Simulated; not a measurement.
## Effective band structure of LiMnO2

Wanted: the spectral function A(k,E) of LiMnO2 along the parent's path.

Main program and level: unnamed code; DFT, LDA+U, plane-wave PAW, default files, scalar-relativistic.

In doubt: warnings of the run leave room for a lower electronic state, so energies may not be the lowest and differences between runs may mislead.

**1. Starting point**

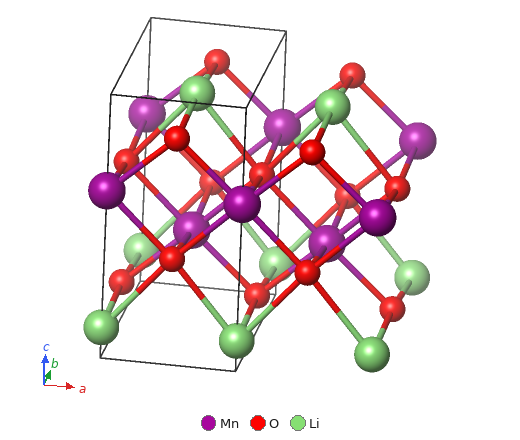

The starting structure, seen slightly off an axis (manganese purple, oxygen red, lithium green). 2×1×1 cells are drawn. Some periodic images of atoms are drawn too.

**2. Unfolding onto the small cell**

The supercell folds the bands of 4 small cells together. Projecting each state on the small cell's wave vectors undoes that and gives the initial-state part of what angle-resolved photoemission maps, without matrix elements.

File input.yaml:

```yaml
crystal:
  lattice:
    - [2.808, 0.0, 0.0]
    - [0.0, 4.574, 0.0]
    - [0.0, 0.0, 5.752]
  atoms:
    - { symbol: Mn, position: [0.5, 0.5, 0.36523], spin: 4.0 }
    - { symbol: Mn, position: [0.0, 0.0, 0.63477], spin: 4.0 }
    - { symbol: O, position: [0.5, 0.0, 0.4007] }
    - { symbol: O, position: [0.0, 0.5, 0.5993] }
    - { symbol: O, position: [0.5, 0.0, 0.8577] }
    - { symbol: O, position: [0.0, 0.5, 0.1423] }
    - { symbol: Li, position: [0.5, 0.5, 0.8839] }
    - { symbol: Li, position: [0.0, 0.0, 0.1161] }
magnetization:
  spin_polarized: true
kpoints:
  mp_grid: { grid: [8, 6, 4] }
  band_path:
    path:
      - [0.0, 0.0, 0.0]
      - [0.5, 0.0, 0.0]
      - [0.5, 0.5, 0.0]
      - [0.0, 0.5, 0.0]
      - [0.0, 0.0, 0.0]
      - [0.0, 0.0, 0.5]
      - [0.5, 0.0, 0.5]
      - [0.5, 0.5, 0.5]
      - [0.0, 0.5, 0.5]
      - [0.0, 0.0, 0.5]
    npoints: 5
scf:
  occupations: { method: fermi_dirac, width: 0.02 }
  n_extra_bands: 10
hamiltonian:
  xc: lda
  pseudopotentials: { kind: paw }
  hubbard: [{ species: Mn, l: d, u_eff: 3.9 }]
output:
  forces: true
  stress: true
  dos:
    projected: true
    de: 0.05
    e_range: [-30, 12]
    nscf_kmesh: { grid: [12, 8, 6] }
  fatbands: true
  eigenstates:
    kpoints:
      - [0.0, 0.0, 0.0]
      - [0.0, 0.09066067, 0.0]
      - [0.0, 0.18132133, 0.0]
      - [0.0, 0.271982, 0.0]
      - [0.0, 0.36264267, 0.0]
      - [0.0, 0.45330333, 0.0]
      # [... 46 more points ...]
      - [0.07776367, 0.087928, 0.16315133]
      - [0.03888183, 0.087928, 0.08157567]
    e_range: [-7.0, 6.0]
    unfold: { supercell_matrix: [[-1, 0, 1], [1, -1, 1], [0, 2, 0]] }
```

On the command line:

```bash
$ dft run input.yaml --threads 4 --pin off --max-ram 10240MiB --backend cpu --events-out ev --progress --plain --runs-dir out
```

Numbers of over 12 decimals in the logs are rounded to 6 here.

Output:

```text
Warning: the band count 40 (scf.n_extra_bands) hosts the net moment |M| = 8.0000 μB (N_el = 60) but caps the reachable moment at 2·n_bands − N_el = 20.0000 μB, below the 42 bands that the automatic rule leaves for it — a moment growing past the seed, or the majority channel's smearing tail, pins there with fewer empty majority states than that count leaves; raise or omit scf.n_extra_bands unless the cap is intended
Mn: projections on atomic orbitals take those of the free atom [Ne] 3s2 3p6 3d5 4s2, of charge +0.00 (hamiltonian.pseudopotentials.projection_atoms); the dataset's partial waves leave at most 9.0e-7 of an orbital's norm unspanned inside its sphere
O: projections on atomic orbitals take those of the free atom [He] 2s2 2p4, of charge +0.00 (hamiltonian.pseudopotentials.projection_atoms); the dataset's partial waves leave at most 1.9e-8 of an orbital's norm unspanned inside its sphere
Li: projections on atomic orbitals take those of the free atom 1s2 2s1, of charge +0.00 (hamiltonian.pseudopotentials.projection_atoms); the dataset's partial waves leave at most 8.9e-11 of an orbital's norm unspanned inside its sphere
scf.n_extra_bands = 10 over 30 filled bands (N_el = 60.0): the run solves 40 bands
Engine: dft, x86_64-unknown-linux-gnu
Pseudopotentials: kind: paw
Pseudopotential: Mn, paw, valence charge 15, recommended cutoff 420 eV (normal), Mn.paw
Pseudopotential: O, paw, valence charge 6, recommended cutoff 420 eV (normal), O.paw
Pseudopotential: Li, paw, valence charge 3, recommended cutoff 420 eV (normal), Li.paw
Functional definition: SPW92
  exchange = slater_x
  correlation = pw_c
Crystal: 8 atoms, lattice volume = 73.877 Å³
Basis set: ecut = 420 eV, 1437 PW (Γ)
Bands: 40, of which v1, the nominal top of the filled ones, is band 30 counted from 1 (29 counted from 0)
Symmetry: 8 space group operations
Space group: Pmmn (ITA 59), of the structure as read, at distance tolerance 4.2e-5 Å
Magnetic group: BNS 59.405 (UNI 503), of the structure as read, at distance tolerance 4.2e-5 Å
k-points: 60 of 192
Non-local potential: Mn, projectors of the file, l = 0: 3, l = 1: 2, l = 2: 3, l = 3: 1
Non-local potential: O, projectors of the file, l = 0: 2, l = 1: 2, l = 2: 1
Non-local potential: Li, projectors of the file, l = 0: 3, l = 1: 2, l = 2: 1
PAW form: soft (Blöchl's): semilocal exchange-correlation on the pseudo side does not see the compensation charge
PAW frozen core: Mn, regenerated for the run's functional, and the local potential with it (the file was generated under x = pbe(κ = 0.804, μ = 0.219515), c = pbe(β = 0.066725))
PAW frozen core: O, regenerated for the run's functional, and the local potential with it (the file was generated under x = pbe(κ = 0.804, μ = 0.219515), c = pbe(β = 0.066725))
PAW one-centre angular grid: Mn, 590 points (default); XC on 64 Gauss nodes
PAW one-centre angular grid: O, 110 points (default); XC on 64 Gauss nodes
PAW one-centre angular grid: Li, 110 points (default); XC on 64 Gauss nodes
Initial density: superposition of atomic densities (chi_scale 0.1, normalization cell, long waves kept (reshape's long-wave potential 0.25 eV rms))
Starting moments: Σ|m| = 8 μB on 2 of 8 sites
Initial wavefunctions: pseudopotential atomic-orbital guess
Functional: x = slater, c = lda
SCF iter   1: F=—  HF=-10311.412131 eV  |F-HF|=—  |Δ(HF+E_count)|=         —  Δρ=1.19e-1 (↑1.18e-1 ↓1.19e-1)  dr2=3.88e1  dr2_m=2.76e-1  M=7.712 μB ∫|m|=7.859 μB  β_m=1.00  ethr=3.10e-3  ⟨swp⟩=6.4  Hψ=16917  notcnv=0
preconditioner: auto → Kerker (q_TF=auto, 2.635 Å⁻¹)  [metal: Δε(μ)=0.005 eV  Ē_g=11.045 eV  σ=0.020 eV  W_gap=0.06  n_scr=24 (ndim 8)  ℏωp=27.3 eV  f_vac=0.000  D(μ)=5.86/eV (n_scr^D=72)]
spin=Collinear: Kerker preconditioning applied to the charge; magnetization (m = ρ↑ − ρ↓) channel mixes plain (no charge-response kernel on spin).
SCF iter   2: F=—  HF=-10306.983568 eV  |F-HF|=—  |Δ(HF+E_count)|=    4.43e0  Δρ=4.81e-2 (↑4.81e-2 ↓3.10e-2)  dr2=1.21e0  dr2_m=7.61e-1  M=8.000 μB ∫|m|=8.418 μB  β_m=1.00  ethr=3.10e-3  ⟨swp⟩=3.4  Hψ=11204  notcnv=0  defer=273
preconditioner: auto → Resta (q_TF=auto, 2.635 Å⁻¹)  ε∞=6.4  [insulator: Δε(μ)=0.100 eV  Ē_g=11.799 eV  σ=0.020 eV  W_gap=0.85  n_scr=24 (ndim 8)  ℏωp=27.3 eV  f_vac=0.000  D(μ)=0.09/eV (n_scr^D=0)  ε∞_Penn≈6.4]
spin=Collinear: Resta preconditioning applied to the charge; magnetization (m = ρ↑ − ρ↓) channel mixes plain (no charge-response kernel on spin).
SCF iter   3: F=—  HF=-10306.965636 eV  |F-HF|=—  |Δ(HF+E_count)|=   1.79e-2  Δρ=1.91e-2 (↑1.91e-2 ↓1.39e-2)  dr2=5.08e-1  dr2_m=1.57e-2  M=8.000 μB ∫|m|=8.436 μB  β_m=1.00  ethr=2.02e-3  ⟨swp⟩=2.0  Hψ=6055  notcnv=0  defer=288
SCF iter   4: F=—  HF=-10307.281177 eV  |F-HF|=—  |Δ(HF+E_count)|=   3.16e-1  Δρ=7.29e-3 (↑7.29e-3 ↓5.98e-3)  dr2=5.55e-2  dr2_m=1.99e-3  M=8.000 μB ∫|m|=8.412 μB  β_m=0.30  ethr=8.47e-4  ⟨swp⟩=2.9  Hψ=8753  notcnv=0  defer=288
Mixer restart at iter 4: flushing history
spin-set hold released at iteration 4 (site moments contracting): the magnetisation degrees of freedom join the quasi-Newton model from the next iteration; the mixer history was flushed
SCF iter   5: F=—  HF=-10307.437810 eV  |F-HF|=—  |Δ(HF+E_count)|=   1.57e-1  Δρ=7.38e-3 (↑7.38e-3 ↓3.76e-3)  dr2=3.67e-2  dr2_m=5.00e-3  M=8.000 μB ∫|m|=8.375 μB  β_m=0.65  ethr=9.25e-5  ⟨swp⟩=2.3  Hψ=6107  notcnv=0  defer=286
SCF iter   6: F=—  HF=-10307.634906 eV  |F-HF|=—  |Δ(HF+E_count)|=   1.97e-1  Δρ=5.04e-3 (↑2.89e-3 ↓5.04e-3)  dr2=2.22e-2  dr2_m=2.99e-3  M=8.000 μB ∫|m|=8.293 μB  β_m=0.66  ethr=6.11e-5  ⟨swp⟩=3.0  Hψ=9982  notcnv=0  defer=296
SCF iter   7: F=—  HF=-10307.643909 eV  |F-HF|=—  |Δ(HF+E_count)|=   9.00e-3  Δρ=2.84e-3 (↑2.84e-3 ↓1.26e-3)  dr2=2.74e-3  dr2_m=2.69e-3  M=8.000 μB ∫|m|=8.246 μB  β_m=0.83  ethr=3.70e-5  ⟨swp⟩=2.6  Hψ=8848  notcnv=0  defer=316
SCF iter   8: F=—  HF=-10307.645691 eV  |F-HF|=—  |Δ(HF+E_count)|=   1.78e-3  Δρ=7.86e-4 (↑7.41e-4 ↓7.86e-4)  dr2=6.76e-4  dr2_m=1.77e-4  M=8.000 μB ∫|m|=8.226 μB  β_m=0.84  ethr=4.57e-6  ⟨swp⟩=2.0  Hψ=8971  notcnv=0  defer=316
SCF iter   9: F=—  HF=-10307.645749 eV  |F-HF|=—  |Δ(HF+E_count)|=   5.80e-5  Δρ=4.39e-4 (↑3.71e-4 ↓4.39e-4)  dr2=3.04e-4  dr2_m=3.07e-5  M=8.000 μB ∫|m|=8.219 μB  β_m=0.78  ethr=1.13e-6  ⟨swp⟩=2.0  Hψ=7757  notcnv=0  defer=316
SCF iter  10: F=—  HF=-10307.645713 eV  |F-HF|=—  |Δ(HF+E_count)|=   3.63e-5  Δρ=1.47e-4 (↑1.47e-4 ↓1.26e-4)  dr2=2.89e-5  dr2_m=3.57e-6  M=8.000 μB ∫|m|=8.217 μB  β_m=0.69  ethr=5.07e-7  ⟨swp⟩=2.1  Hψ=6876  notcnv=0  defer=316
SCF iter  11: F=—  HF=-10307.645709 eV  |F-HF|=—  |Δ(HF+E_count)|=   4.15e-6  Δρ=4.79e-5 (↑4.79e-5 ↓2.61e-5)  dr2=2.07e-6  dr2_m=1.52e-7  M=8.000 μB ∫|m|=8.216 μB  β_m=0.84  ethr=4.82e-8  ⟨swp⟩=2.0  Hψ=6608  notcnv=0  defer=316
iter 12 met the thresholds in force, and the SCF goes on: an eigenvalue changes by 0.96 meV, over its tolerance of 0.50 meV (output.eigenvalues, Limitations)
SCF iter  12: F=-10307.645709 eV  HF=-10307.645709 eV  |F-HF|=6.35e-8  |Δ(HF+E_count)|=   3.57e-7  Δρ=1.03e-5 (↑1.03e-5 ↓7.54e-6)  dr2=9.90e-8  dr2_m=1.48e-8  M=8.000 μB ∫|m|=8.216 μB  β_m=0.92  ethr=1.67e-10  ⟨swp⟩=8.8  Hψ=22568  notcnv=0
iter 13 met the thresholds in force, and the SCF goes on: an eigenvalue changes by 0.17 meV, over its tolerance of 0.07 meV (output.eigenvalues, Limitations)
SCF iter  13: F=-10307.645709 eV  HF=-10307.645709 eV  |F-HF|=9.46e-9  |Δ(HF+E_count)|=   1.28e-8  Δρ=2.33e-6 (↑2.33e-6 ↓2.12e-6)  dr2=1.25e-8  dr2_m=4.69e-10  M=8.000 μB ∫|m|=8.216 μB  β_m=1.00  ethr=1.65e-10  ⟨swp⟩=2.5  Hψ=15586  notcnv=0
Mixer restart at iter 13: flushing history
SCF iter  14: F=-10307.645709 eV  HF=-10307.645709 eV  |F-HF|=1.71e-7  |Δ(HF+E_count)|=   3.19e-8  Δρ=8.74e-6 (↑8.74e-6 ↓6.55e-6)  dr2=1.78e-7  dr2_m=1.67e-9  M=8.000 μB ∫|m|=8.216 μB  β_m=1.00  ethr=2.08e-11  ⟨swp⟩=2.1  Hψ=8097  notcnv=0  κ⁻¹=1.0e0(r=1)
SCF iter  15: F=-10307.645709 eV  HF=-10307.645709 eV  |F-HF|=1.41e-9  |Δ(HF+E_count)|=   3.29e-8  Δρ=8.72e-7 (↑6.16e-7 ↓8.72e-7)  dr2=1.54e-9  dr2_m=2.52e-11  M=8.000 μB ∫|m|=8.216 μB  ethr=2.08e-11  ⟨swp⟩=1.4  Hψ=13647  notcnv=0
SCF 1 converged in 15 iterations: F = -10307.645709 eV  dr2 = 1.54e-9
  greatest PAW one-centre occupation: 1.003 electrons in one spin orbital (limit 2), on the Mn atom at site 1 (counted from 0), in its partial waves of l = 1
WARN: an SCF from antiferromagnetic starting moments (-4.00, 4.00, 0.00, 0.00, 0.00, 0.00, 0.00, 0.00 Bohr magnetons, atom by atom) was not made, by what the run has read of turns of its moments that order reads lower: the deck asks for what bars it, or types moments that do (magnetization.spin_polarized, in the input reference, names some of the keys), or the run goes by scf.lower_state_search: light, the default, which as a rule tries one only behind a close that has lost an order of both signs, or on which an open d or half-filled 4f shell of a PAW file has lost a moment that was set nearer to Hund's than to what is left; [rest of the remark cut]
NSCF: frozen V_eff on 46 k-points
NSCF: frozen V_eff on 140 k-points
[...]
SCF converged after 15 iterations
an eigenvalue changed by more than its tolerance at an iteration that met the thresholds in force, so the SCF went on 2 times, its first undamped step at iteration 13: the last check found none over its tolerance
Magnetization: 8.0000 μB (34.0000 up, 26.0000 down)
Absolute magnetization: 8.2294 μB (∫|ρ↑−ρ↓|, with the PAW one-centre terms)
Spin contamination: 0.1063 ħ² per cell (⟨S²⟩ above its minimum at these occupations)
Per-site moments (μB) at R_I (Å): [(3.273363, 0.784346), (3.273363, 0.784346), (0.086184, 0.802408), (0.086184, 0.802408), (0.00672431, 0.784346), (0.00672431, 0.784346), (-0.00115856, 0.843394), (-0.00115856, 0.843394)]
Free energy (F): -10307.645709 eV
Harris-Foulkes:  -10307.645709 eV  (|F-HF|=1.41e-9)
Internal energy: -10307.645709 eV  (E = F + TS)
E sigma→0 (E₀):  -10307.645709 eV
Fermi energy:    9.670862 eV
--- Per-component energies (eV) ---
  E_band       = -789.426914
  E_kinetic    = 1339.561989
  E_local      = -6532.322964  (includes V_loc(G=0)·N_el)
  E_nonlocal   = 631.893116
  E_hartree    = 2618.578745
  E_xc         = -535.771146
  E_vxc        = -689.622280  (∫ρ·V_xc dr)
  E_hubbard    = 3.178187  (on-site DFT+U / exact-exchange correction)
  E_vhub       = -13.619353  (the Hubbard potential's part of the band-sum identity)
  E_paw        = -3109.395721  (= ΣΔE_a)
  E_vpaw       = -762.484036  (= ΣTr[D̂ρ^β])
  E_aug_tail   = 0.010036  (compensation charges beyond the density's cutoff)
  E_ewald      = -4724.533544
  E_core_change = 1.155592  (= ΣΔE_core)
  E_smearing   = -0.000000  (= −TS)
  E_closure    = -0.000000  (closes the sum)
  Σ components = -10307.645709   (vs F -10307.645709, Δ=0.00e0)
--- Forces (eV/Å), atoms counted from 1 ---
  atom   1  Mn     0.00000000    -0.00000000    -0.02456125
  atom   2  Mn     0.00000000     0.00000000     0.02456125
  atom   3  O      0.00000000     0.00000000     0.12803264
  atom   4  O      0.00000000    -0.00000000    -0.12803264
  atom   5  O      0.00000000     0.00000000     0.03079139
  atom   6  O      0.00000000    -0.00000000    -0.03079139
  atom   7  Li     0.00000000     0.00000000     0.00291018
  atom   8  Li     0.00000000    -0.00000000    -0.00291018
  max |Σ_I F_I| component: 3.47e-18 eV/Å
--- Stress (GPa, compression-positive) ---
       -4.249002       0.000000      -0.000000
        0.000000      -3.237087      -0.000000
       -0.000000      -0.000000      -5.488315
  P = ⅓ Tr σ = -4.3248 GPa (-43.248 kbar)
--- Band table (eV; the first three rows and the last of 120) ---
  k-point 0 ↑: bands = [... 26 lower, 6.3315, 6.3956, 6.8821, 7.0588, 7.1604, 7.4686, 7.5872, 7.6000, ... 6 higher]
  k-point 1 ↑: bands = [... 26 lower, 6.4354, 6.4409, 6.9521, 6.9872, 7.0622, 7.1494, 7.3531, 8.0931, ... 6 higher]
  k-point 2 ↑: bands = [... 26 lower, 6.0513, 6.5645, 6.5976, 7.0662, 7.1253, 7.1450, 7.2527, 8.2748, ... 6 higher]
  k-point 59 ↓: bands = [... 26 lower, 11.7378, 11.7378, 12.2873, 12.2873, 12.5569, 12.5569, 13.2627, 13.2627, ... 6 higher]
Occupation matrices written to <dir>
```

Wall time 11 s (4 threads of Intel Xeon 6975P-C (Granite Rapids), shared host); peak memory 0.86 GiB; 43 s of CPU time.

The column dr2 measures how far the density is from self-consistency, as an energy; F and HF (Harris–Foulkes) agree once it is small.

This step gave:

| Quantity | Value |
| --- | --- |
| free energy | -10307.6457 eV |
| Fermi energy | 9.671 eV |
| magnetization | 8.000 μB |
| absolute magnetization | 8.229 μB |
| site moments | 3.273, 3.273, 0.08618, 0.08618, 0.006724, 0.006724, -0.001159, -0.001159 μB |
| symmetry operations | 8 |
| pressure | -4.325 GPa |
| gap on the k-mesh | 0.9024 eV |
| zero of energy | valence-band maximum |
| share of occupied states in no projected shell | 0.0088 of the occupied states in the window |
| gap on the path | 0.8813 eV |
| least direct gap on the path | 1.296 eV |
| valence top on path | 0 eV |

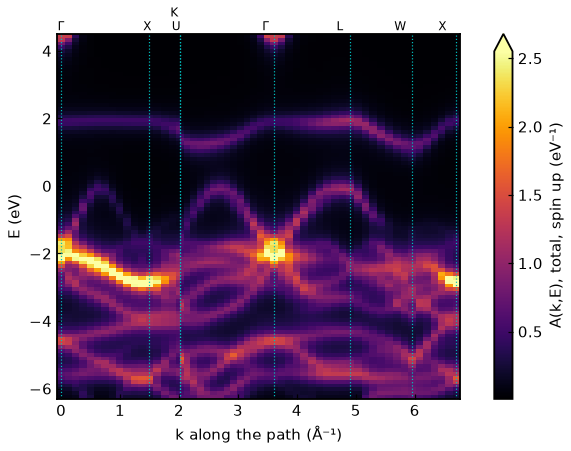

A(k,E), total, spin up over k along the path and E. Zero: valence-band maximum.

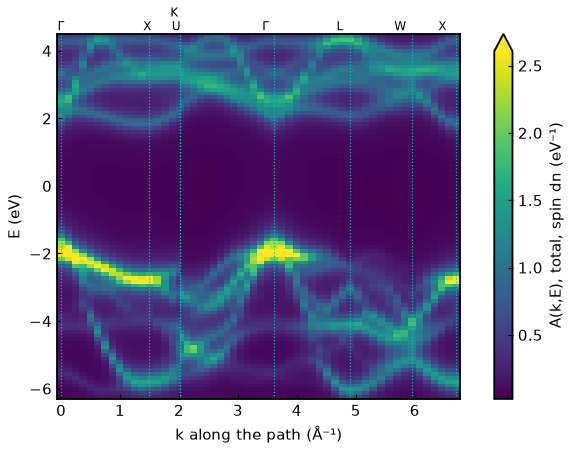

A(k,E), total, spin dn over k along the path and E. Zero: valence-band maximum.

The electronic bands at the labelled points (eV, zero at the valence-band maximum; # counts the bands kept):

| point | up #19 | up #20 | up #21 | up #22 | down #11 | down #12 | down #13 | down #14 |
| --- | --- | --- | --- | --- | --- | --- | --- | --- |
| Γ | -1.63 | -1.62 | 1.90 | 1.92 | -1.96 | -1.65 | 1.84 | 2.06 |
| X | -1.66 | -1.66 | 1.80 | 1.80 | -2.65 | -2.65 | 1.98 | 1.98 |
| S | 0.00 | 0.00 | 1.81 | 1.81 | -2.58 | -2.58 | 2.61 | 2.61 |
| Y | -0.07 | -0.07 | 1.93 | 1.93 | -2.40 | -2.40 | 2.08 | 2.08 |
| Γ | -1.63 | -1.62 | 1.90 | 1.92 | -1.96 | -1.65 | 1.84 | 2.06 |
| Z | -1.97 | -0.94 | 1.68 | 1.92 | -1.99 | -1.96 | 2.15 | 2.15 |
| U | -1.53 | -1.53 | 1.28 | 1.28 | -2.82 | -2.82 | 2.21 | 2.21 |
| R | -0.13 | -0.13 | 1.23 | 1.23 | -2.44 | -2.44 | 2.52 | 2.52 |
| T | -0.14 | -0.14 | 1.81 | 1.81 | -2.13 | -2.13 | 2.24 | 2.24 |
| Z | -1.97 | -0.94 | 1.68 | 1.92 | -1.99 | -1.96 | 2.15 | 2.15 |

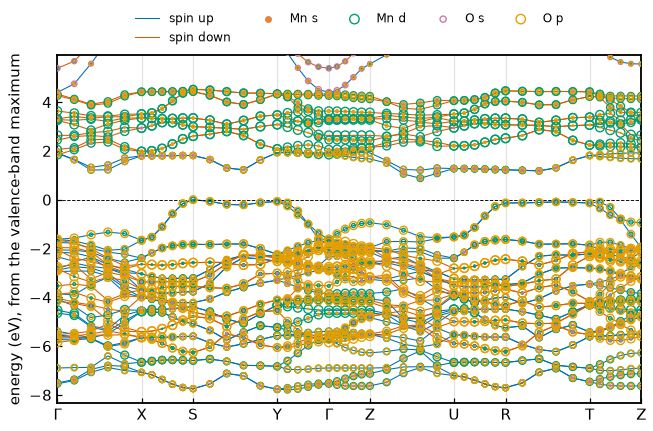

Electronic bands along the path; the two colours are the two spins; dots are coloured as in the legend, and their area grows with the weight.

Peaks of A(k,E) at the labelled points: for each region the eleven nearest the zero at most, each over 6 % of that point's highest, and the highest may be left out; weight and spread sum the levels within three half widths or 0.3 eV, so near peaks share levels. Peaks of the spectral function, the first 40 of 54 rows:

| point | weight on | E (eV) | A (1/eV) | weight near the peak | rms spread of levels (eV) |
| --- | --- | --- | --- | --- | --- |
| Γ | total | -5.55 | 0.964 | 0.613 | 0.091 |
| Γ | total | -4.59 | 1.611 | 1.174 | 0.173 |
| Γ | total | -2.03 | 5.687 | 5.718 | 0.216 |
| Γ | total | 2.05 | 1.553 | 1.95 | 0.283 |
| Γ | total | 2.51 | 1.661 | 1.642 | 0.245 |
| Γ | total | 3.31 | 1.003 | 0.503 | 0.08 |
| Γ | total | 4.37 | 2.03 | 1.303 | 0.061 |
| X | total | -5.75 | 2.988 | 2.205 | 0.125 |
| X | total | -4.01 | 1.651 | 1.27 | 0.163 |
| X | total | -3.91 | 1.643 | 1.257 | 0.153 |
| X | total | -2.81 | 5.835 | 3.798 | 0.049 |
| X | total | -1.73 | 0.616 | 0.345 | 0.176 |
| X | total | 1.87 | 1.387 | 0.876 | 0.066 |
| X | total | 3.29 | 1.449 | 1.337 | 0.18 |
| X | total | 4.31 | 0.766 | 0.407 | 0.021 |
| U | total | -5.49 | 1.958 | 1.975 | 0.298 |
| U | total | -4.87 | 1.602 | 1.477 | 0.294 |
| U | total | -4.13 | 1.874 | 1.789 | 0.301 |
| U | total | -3.15 | 1.864 | 1.589 | 0.258 |
| U | total | -2.55 | 2.069 | 2.286 | 0.353 |
| U | total | -2.07 | 1.314 | 1.825 | 0.28 |
| U | total | 1.71 | 0.874 | 0.988 | 0.236 |
| U | total | 2.15 | 1.042 | 1.118 | 0.3 |
| U | total | 3.31 | 1.372 | 1.274 | 0.161 |
| U | total | 3.53 | 1.477 | 1.669 | 0.337 |
| U | total | 4.13 | 0.927 | 0.896 | 0.289 |
| K | total | -5.63 | 1.627 | 1.869 | 0.275 |
| K | total | -5.07 | 2.846 | 2.666 | 0.311 |
| K | total | -4.49 | 1.857 | 2.34 | 0.392 |
| K | total | -3.93 | 1.326 | 1.973 | 0.416 |
| K | total | -3.27 | 2.218 | 2.165 | 0.294 |
| K | total | -1.53 | 0.67 | 0.521 | 0.257 |
| K | total | 1.35 | 0.773 | 0.446 | 0.035 |
| K | total | 2.43 | 0.905 | 0.491 | 0.064 |
| K | total | 3.31 | 1.495 | 1.449 | 0.221 |
| K | total | 4.05 | 0.986 | 0.779 | 0.189 |
| L | total | -6.05 | 1.58 | 1.561 | 0.241 |
| L | total | -5.57 | 1.578 | 1.922 | 0.318 |
| L | total | -4.15 | 1.973 | 1.538 | 0.175 |
| L | total | -3.09 | 1.479 | 1.391 | 0.3 |

Edge weights, by row:

| state (among the solved points) | E (eV) | k1 | k2 | k3 | weight |
| --- | --- | --- | --- | --- | --- |
| valence top | -0.059 | 0.0166 | 0.4837 | 0.011 | 0.431 |
| valence top | -0.059 | 0.5166 | 0.4837 | 0.511 | 0.271 |
| valence top | -0.059 | 0.7666 | 0.9837 | 0.761 | 0.242 |
| valence top | -0.059 | 0.2666 | 0.9837 | 0.261 | 0.056 |
| conduction bottom | 0.956 | 0.7997 | 0.7447 | 0.033 | 0.413 |
| conduction bottom | 0.956 | 0.0497 | 0.2447 | 0.283 | 0.405 |
| conduction bottom | 0.956 | 0.5497 | 0.2447 | 0.783 | 0.095 |
| conduction bottom | 0.956 | 0.2997 | 0.7447 | 0.533 | 0.088 |

(Part 1 of 2 ends here.)

[Logs are printed without paths, hosts, clocks, repeated set-up lines and the standing remarks that a program may print on its own settings, such as how far it seeks lower states.]

[Hosts, paths, dates, database ids (printed as entryN), source tags and the programs' standing remarks are cut or masked in the printed files.]

[Maps of the electrostatic potential energy from the program leave out the sawtooth potential of an applied field or a dipole correction, so their vacuum need not be flat; work functions include it.]
